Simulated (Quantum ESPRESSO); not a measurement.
# CrCl3: parallel and opposed starts

Does CrCl3 prefer parallel or opposed moments?

Program: Quantum ESPRESSO 7.5. Level of theory: PBEsol with U = 3.5 eV on Cr d (ortho-atomic projectors); plane waves with GBRV 1.5 PBEsol potentials, no spin-orbit coupling. Results are calculated unless marked as measured.

### 1. Set-up

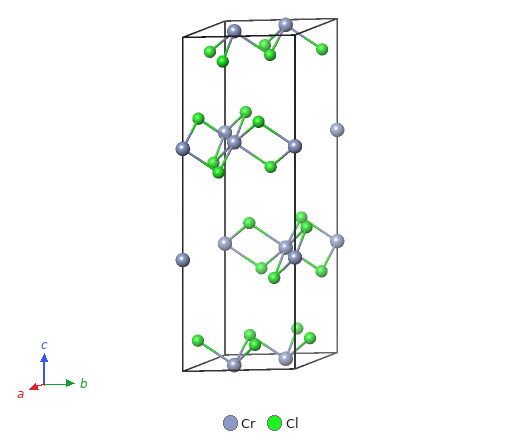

Start, viewed slightly off an axis; chromium light blue, chlorine green. This picture shows the conventional cell, with its axes. Bonds to atoms that aren't drawn are left out. Some periodic images of atoms are drawn too.

The cell comes from Materials Project 2023-11-01, a database of computed structures, and need not be the stable phase.

### 2. Run 1 (ferro ++)

The signs are those of the starting moments on the seeded atoms, the atoms that are given a moment.

Input file pw.in:

```
&CONTROL
  calculation = 'scf'
  prefix = 'pwscf'
  outdir = './tmp'
  pseudo_dir = './pseudo'
  disk_io = 'nowf'
/
&SYSTEM
  ibrav = 0
  celldm(1) = 8
  nat = 8
  ntyp = 2
  ecutwfc = 40
  ecutrho = 280
  nbnd = 50
  occupations = 'smearing'
  smearing = 'fd'
  degauss = 0.00367493
  nspin = 2
  starting_magnetization(1) = 0.2143
  starting_magnetization(2) = 0
/
&ELECTRONS
  conv_thr = 1.6d-08
  electron_maxstep = 150
  mixing_beta = 0.3
/
ATOMIC_SPECIES
Cr     51.9961 cr_pbesol_v1.5.uspp.F.UPF
Cl     35.4500 cl_pbesol_v1.4.uspp.F.UPF
CELL_PARAMETERS alat
   0.7081878643461    0.4088724541223    1.4082561263661
  -0.7081878643461    0.4088724541223    1.4082561263661
   0.0000000000000   -0.8177449082446    1.4082561263661
ATOMIC_POSITIONS crystal
Cr      0.3334694100    0.3334694100    0.3334694100
Cr      0.6665305900    0.6665305900    0.6665305900
Cl      0.7189922000    0.0743753200    0.4306540800
Cl      0.9256246800    0.5693459200    0.2810078000
Cl      0.0743753200    0.4306540800    0.7189922000
Cl      0.5693459200    0.2810078000    0.9256246800
Cl      0.2810078000    0.9256246800    0.5693459200
Cl      0.4306540800    0.7189922000    0.0743753200
K_POINTS automatic
4 4 4 0 0 0
HUBBARD {ortho-atomic}
U Cr-3d 3.5000
```

Run with:

```
$ OMP_NUM_THREADS=1 mpirun -n 4 pw.x -nk 4 -in pw.in > pw.out
```

The log of the run:

```text
Program PWSCF v.7.5 starts

     Message from routine setup:
     using ibrav=0 with symmetry is DISCOURAGED, use correct ibrav instead

     K-points division:     npool     =       4
     Subspace diagonalization in iterative solution of the eigenvalue problem:

     G-vector sticks info
     --------------------
     sticks:   dense  smooth     PW     G-vecs:    dense   smooth      PW
     Sum        2957    1693    497                99037    42879    6757

     Using Slab Decomposition

     bravais-lattice index     =            0
     lattice parameter (alat)  =       8.0000  a.u.
     unit-cell volume          =    1252.6773 (a.u.)^3
     number of atoms/cell      =            8
     number of atomic types    =            2
     number of electrons       =        70.00
     number of Kohn-Sham states=           50
     kinetic-energy cutoff     =      40.0000  Ry
     charge density cutoff     =     280.0000  Ry
     scf convergence threshold =      1.6E-08
     mixing beta               =       0.3000
     number of iterations used =            8  plain     mixing
     Exchange-correlation= SLA  PW   PSX  PSC
                           (   1   4  10   8   0   0   0)
     Hubbard projectors: ortho-atomic
     Hubbard parameters of DFT+U (Dudarev formulation) in eV:
     U(Cr-3d) =  3.5000

     Internal variables: lda_plus_u =T, lda_plus_u_kind = 0

     Internal variables: orbital_resolved =F, hub_pot_fix =F, apply_U = F

     celldm(1)=   8.000000  celldm(2)=   0.000000  celldm(3)=   0.000000
     celldm(4)=   0.000000  celldm(5)=   0.000000  celldm(6)=   0.000000

     crystal axes: (cart. coord. in units of alat)
               a(1) = (   0.708188   0.408872   1.408256 )
               a(2) = (  -0.708188   0.408872   1.408256 )
               a(3) = (   0.000000  -0.817745   1.408256 )

     reciprocal axes: (cart. coord. in units 2 pi/alat)
               b(1) = (  0.706027  0.407625  0.236699 )
               b(2) = ( -0.706027  0.407625  0.236699 )
               b(3) = ( -0.000000 -0.815250  0.236699 )

     PseudoPot. # 1 for Cr read from file:
     cr_pbesol_v1.5.uspp.F.UPF
     Pseudo is Ultrasoft + core correction, Zval = 14.0
     Generated by new atomic code, or converted to UPF format
     Using radial grid of  857 points,  6 beta functions with:
                l(1) =   0
                l(2) =   0
                l(3) =   1
                l(4) =   1
                l(5) =   2
                l(6) =   2
     Q(r) pseudized with  8 coefficients,  rinner =    0.950   0.950   0.950
                                                       0.950   0.950

     PseudoPot. # 2 for Cl read from file:
     cl_pbesol_v1.4.uspp.F.UPF
     Pseudo is Ultrasoft + core correction, Zval =  7.0
     Generated by new atomic code, or converted to UPF format
     Using radial grid of  909 points,  6 beta functions with:
                l(1) =   0
                l(2) =   0
                l(3) =   1
                l(4) =   1
                l(5) =   2
                l(6) =   2
     Q(r) pseudized with  8 coefficients,  rinner =    1.300   1.300   1.300
                                                       1.300   1.300

     atomic species   valence    mass     pseudopotential
     Cr               14.00    51.99610     Cr( 1.00)
     Cl                7.00    35.45000     Cl( 1.00)

     Starting magnetic structure
     atomic species   magnetization
     Cr              0.214
     Cl              0.000

      6 Sym. Ops., with inversion, found

   Cartesian axes

     site n.     atom                  positions (alat units)
         1        Cr     tau(   1) = (  -0.0000000   0.0000000   1.4088310  )
         2        Cr     tau(   2) = (  -0.0000000   0.0000000   2.8159374  )
         3        Cl     tau(   3) = (   0.4565099  -0.0277791   1.7237359  )
         4        Cl     tau(   4) = (   0.2523123   0.3814596   2.5010325  )
         5        Cl     tau(   5) = (  -0.2523123  -0.3814596   1.7237359  )
         6        Cl     tau(   6) = (   0.2041976  -0.4092387   2.5010325  )
         7        Cl     tau(   7) = (  -0.4565099   0.0277791   2.5010325  )
         8        Cl     tau(   8) = (  -0.2041976   0.4092387   1.7237359  )

     number of k points=    14  Fermi-Dirac smearing, width (Ry)=  0.0037
                       cart. coord. in units 2pi/alat
        k(    1) = (   0.0000000   0.0000000   0.0000000), wk =   0.0156250
        k(    2) = (  -0.0000000  -0.2038125   0.0591748), wk =   0.0937500
        k(    3) = (   0.0000000   0.4076251  -0.1183497), wk =   0.0468750
        k(    4) = (  -0.1765068  -0.1019063   0.1183497), wk =   0.0937500
        k(    5) = (  -0.1765068   0.5095313  -0.0591748), wk =   0.0937500
        [... 9 further k-points ...]

     Dense  grid:    99037 G-vectors     FFT dimensions: (  72,  72,  72)

     Smooth grid:    42879 G-vectors     FFT dimensions: (  54,  54,  54)

     Check: negative core charge=   -0.000003
     Generating pointlists ...
     new r_m :   0.2291 (alat units)  1.8324 (a.u.) for type    1
     new r_m :   0.2291 (alat units)  1.8324 (a.u.) for type    2

     Initial potential from superposition of free atoms

     starting charge      67.9999, renormalised to      70.0000

     negative rho (up, down):  4.801E-02 4.797E-02

     STARTING HUBBARD OCCUPATIONS:

     =================== HUBBARD OCCUPATIONS ===================
     ------------------------ ATOM    1 ------------------------
     Tr[ns(  1)] (up, down, total) =   3.40000  0.00000  3.40000
     Atomic magnetic moment for atom   1 =   3.40000
     [... lines left out ...]
     ------------------------ ATOM    2 ------------------------
     Tr[ns(  2)] (up, down, total) =   3.40000  0.00000  3.40000
     Atomic magnetic moment for atom   2 =   3.40000
     [... lines left out ...]
     Number of occupied Hubbard levels =    6.8000

     Atomic wfc used for Hubbard projectors are orthogonalized

     Starting wfcs are   44 randomized atomic wfcs +    6 random wfcs

     Self-consistent Calculation

     iteration #  1     ecut=    40.00 Ry     beta= 0.30
     Davidson diagonalization with overlap
     ethr =  1.00E-02,  avg # of iterations =  5.9

     =================== HUBBARD OCCUPATIONS ===================
     ------------------------ ATOM    1 ------------------------
     Tr[ns(  1)] (up, down, total) =   3.70463  0.42725  4.13188
     Atomic magnetic moment for atom   1 =   3.27737
     [... lines left out ...]
     ------------------------ ATOM    2 ------------------------
     Tr[ns(  2)] (up, down, total) =   3.70463  0.42725  4.13188
     Atomic magnetic moment for atom   2 =   3.27737
     [... lines left out ...]
     Number of occupied Hubbard levels =    8.2638

     Threshold (ethr) on eigenvalues was too large:
     Diagonalizing with lowered threshold

     Davidson diagonalization with overlap
     ethr =  5.01E-04,  avg # of iterations =  2.2

     negative rho (up, down):  4.655E-02 4.769E-02

     total energy              =    -550.32238354 Ry
     estimated scf accuracy    <       0.41012569 Ry

     total magnetization       =     6.00 Bohr mag/cell
     absolute magnetization    =     7.16 Bohr mag/cell

     iteration #  2     ecut=    40.00 Ry     beta= 0.30
     Davidson diagonalization with overlap
     ethr =  5.86E-04,  avg # of iterations =  1.9

     negative rho (up, down):  4.506E-02 4.835E-02

     total energy              =    -550.36742992 Ry
     estimated scf accuracy    <       0.08685472 Ry

     total magnetization       =     6.00 Bohr mag/cell
     absolute magnetization    =     7.02 Bohr mag/cell

     iteration #  3     ecut=    40.00 Ry     beta= 0.30
     Davidson diagonalization with overlap
     ethr =  1.24E-04,  avg # of iterations =  7.7

     negative rho (up, down):  4.448E-02 4.963E-02

     total energy              =    -550.38699822 Ry
     estimated scf accuracy    <       0.02029416 Ry

     total magnetization       =     6.00 Bohr mag/cell
     absolute magnetization    =     7.05 Bohr mag/cell

     [... further iterations left out ...]

     iteration # 10     ecut=    40.00 Ry     beta= 0.30
     Davidson diagonalization with overlap
     ethr =  1.77E-09,  avg # of iterations =  4.5

     negative rho (up, down):  4.378E-02 5.357E-02

     total energy              =    -550.39469501 Ry
     estimated scf accuracy    <       0.00000113 Ry

     total magnetization       =     6.00 Bohr mag/cell
     absolute magnetization    =     7.10 Bohr mag/cell

     iteration # 11     ecut=    40.00 Ry     beta= 0.30
     Davidson diagonalization with overlap
     ethr =  1.62E-09,  avg # of iterations =  2.0

     negative rho (up, down):  4.378E-02 5.356E-02

     total energy              =    -550.39469601 Ry
     estimated scf accuracy    <       0.00000009 Ry

     total magnetization       =     6.00 Bohr mag/cell
     absolute magnetization    =     7.10 Bohr mag/cell

     iteration # 12     ecut=    40.00 Ry     beta= 0.30
     Davidson diagonalization with overlap
     ethr =  1.23E-10,  avg # of iterations =  2.1

     negative rho (up, down):  4.378E-02 5.356E-02

     total energy              =    -550.39469630 Ry
     estimated scf accuracy    <       0.00000003 Ry

     total magnetization       =     6.00 Bohr mag/cell
     absolute magnetization    =     7.10 Bohr mag/cell

     iteration # 13     ecut=    40.00 Ry     beta= 0.30
     Davidson diagonalization with overlap
     ethr =  3.67E-11,  avg # of iterations =  2.1

     negative rho (up, down):  4.378E-02 5.356E-02

     Magnetic moment per site  (integrated on atomic sphere of radius R)
     atom   1 (R=0.229)  charge= 11.6928  magn=  2.8403
     atom   2 (R=0.229)  charge= 11.6928  magn=  2.8403
     atom   3 (R=0.229)  charge=  5.1005  magn= -0.0619
     atom   4 (R=0.229)  charge=  5.1005  magn= -0.0619
     atom   5 (R=0.229)  charge=  5.1005  magn= -0.0619
     atom   6 (R=0.229)  charge=  5.1005  magn= -0.0619
     atom   7 (R=0.229)  charge=  5.1005  magn= -0.0619
     atom   8 (R=0.229)  charge=  5.1005  magn= -0.0619

     End of self-consistent calculation

     =================== HUBBARD OCCUPATIONS ===================
     ------------------------ ATOM    1 ------------------------
     Tr[ns(  1)] (up, down, total) =   3.73297  0.52741  4.26039
     Atomic magnetic moment for atom   1 =   3.20556
     [... lines left out ...]
     ------------------------ ATOM    2 ------------------------
     Tr[ns(  2)] (up, down, total) =   3.73297  0.52741  4.26039
     Atomic magnetic moment for atom   2 =   3.20556
     [... lines left out ...]
     Number of occupied Hubbard levels =    8.5208

     [... lines left out ...]
     the Fermi energy is     4.1398 ev

!    total energy              =    -550.39469658 Ry
     estimated scf accuracy    <          3.0E-09 Ry
     smearing contrib. (-TS)   =      -0.00000000 Ry
     internal energy E=F+TS    =    -550.39469658 Ry

     The total energy is F=E-TS. E is the sum of the following terms:
     one-electron contribution =    -380.44544750 Ry
     hartree contribution      =     209.99196503 Ry
     xc contribution           =    -100.62866794 Ry
     ewald contribution        =    -279.55707599 Ry
     Hubbard energy            =       0.24452982 Ry

     total magnetization       =     6.00 Bohr mag/cell
     absolute magnetization    =     7.10 Bohr mag/cell

     convergence has been achieved in  13 iterations

=------------------------------------------------------------------------------=
   JOB DONE.
=------------------------------------------------------------------------------=
```

Run time: 87 s. Hardware: 4 MPI ranks of Intel Xeon Platinum 8488C (Sapphire Rapids), shared host; peak memory 1 GiB; 5.7 min of CPU time.

Spin moment in the atom's sphere by atom:

| atom | spin moment in the atom's sphere (μB) |
| --- | --- |
| Cr1 | 2.84 |
| Cr2 | 2.84 |
| Cl3 | -0.06 |
| Cl4 | -0.06 |
| Cl5 | -0.06 |
| Cl6 | -0.06 |
| Cl7 | -0.06 |
| Cl8 | -0.06 |

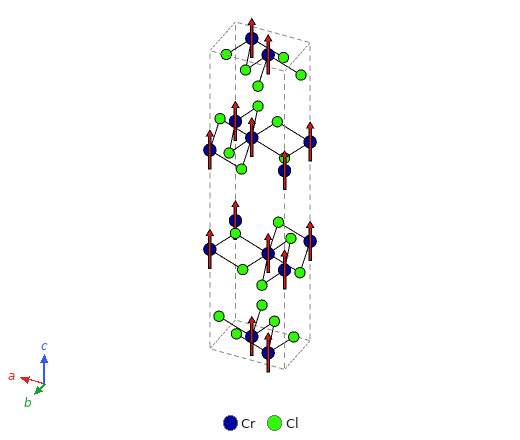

Spin moment in the atom's sphere as arrows, the longest 2.84 μB. Up and down stand for the sign. Arrows give size and sign along the axis of quantisation, drawn up and down the page. Bonds to atoms that aren't drawn are left out. Some periodic images of atoms are drawn too.

Read from the output:

```yaml
smearing_term_ts: 4.08e-11 eV
magnetization: 6 μB
absolute_magnetization: 7.098 μB
final_state: ferromagnetic
```

(Part 1 of 2 ends here.)

[Logs and program files are shortened in this print: banners, set-up blocks, solver, clock and traceback lines can be left out without a mark of their own.]

[Logs are printed without paths, hosts, clocks, repeated set-up lines and the standing remarks that a program may print on its own settings, such as how far it seeks lower states.]

[Hosts, paths, dates, database ids (printed as entryN), source tags and the programs' standing remarks are cut or masked in the printed files.]

[Where a cell is said to come from a database of computed structures, the database is the Materials Project.]
